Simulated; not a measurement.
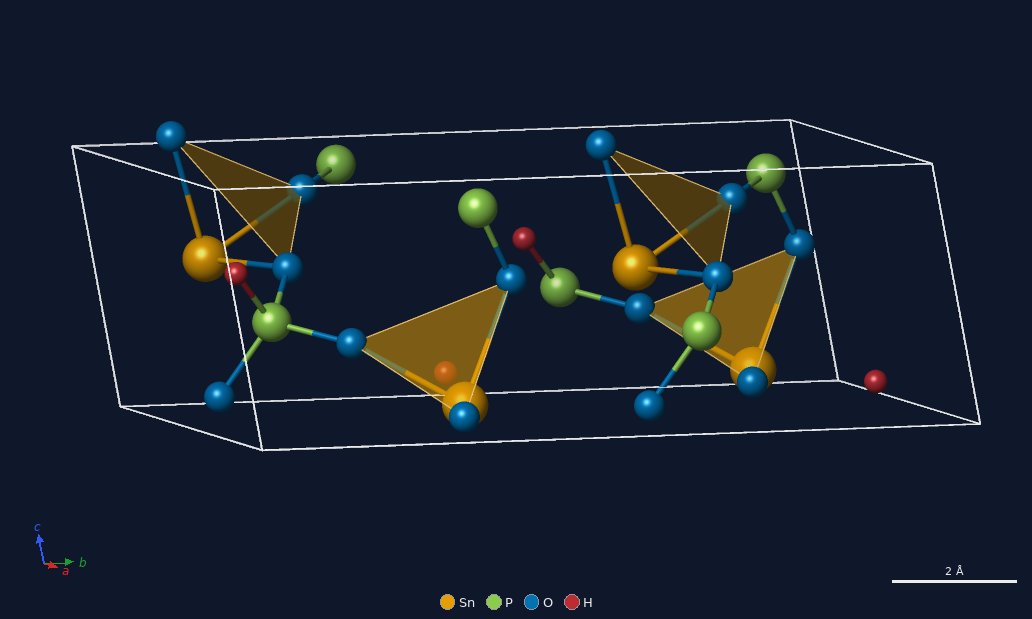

Crystal structure, polyhedral style, seen slightly off an axis. The edges of the conventional unit cell are marked. A few atoms beyond the faces are included. Cell: a = 7.07 Å, b = 12.34 Å, c = 4.68 Å, α = 90.00°, β = 120.93°, γ = 90.00°.

The structure is a structure as deposited in the Crystallography Open Database; no relaxation was done. It was run through an electronic-structure code as a DFT input.

> In words:

The compound is SnPHO3. Space group: Cc (No. 9). Lattice: base-centred monoclinic. Cell content: 4 Sn, 4 P, 4 H, 12 O, that is 4 formula units. The neighbours of Sn are three O in a trigonal pyramidal arrangement at about 2.1 to 2.2 Å. Each P atom is coordinated by three O and one H in a distorted tetrahedral arrangement (about 1.5 Å to O, 1.4 Å to H). The coordination shell of O holds one Sn and one P in a bent arrangement (about 2.1 to 2.2 Å to Sn, 1.5 Å to P). The H atoms are each bonded to one P at about 1.4 Å. The bonds build SnPHO3 layers parallel to (010).

Computational set-up: DFT, PAW plane waves, r2SCAN, wavefunction cutoff 500 eV, k-points about 0.25 Å⁻¹ apart, Fermi-Dirac smearing of 0.1 eV, no spin polarisation.

> Predict the gap.

An insulator at this level, with a gap of 3.94 eV on the k-mesh.

> What charge does Bader's analysis assign to each element?

Sn +1.50 e; P +3.71 e; H -0.61 e; O -1.53 e.

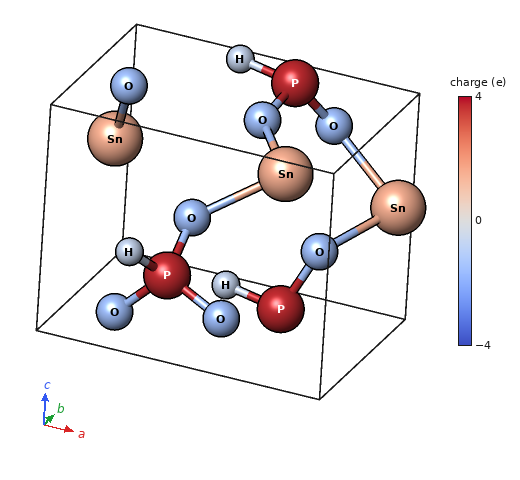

The atoms coloured by those charges. The run's cell of 12 atoms is drawn, so axes and origin can differ from the first picture.

> Is this an equilibrium geometry for the method given?

No. The largest force is 1.03 eV/Å, on P. The pressure is 2.0 GPa, so the cell would expand.

The run behind this (12 atoms in its input) needed 6.3 min (wall time) on one thread (processor not recorded). The program was a development build.
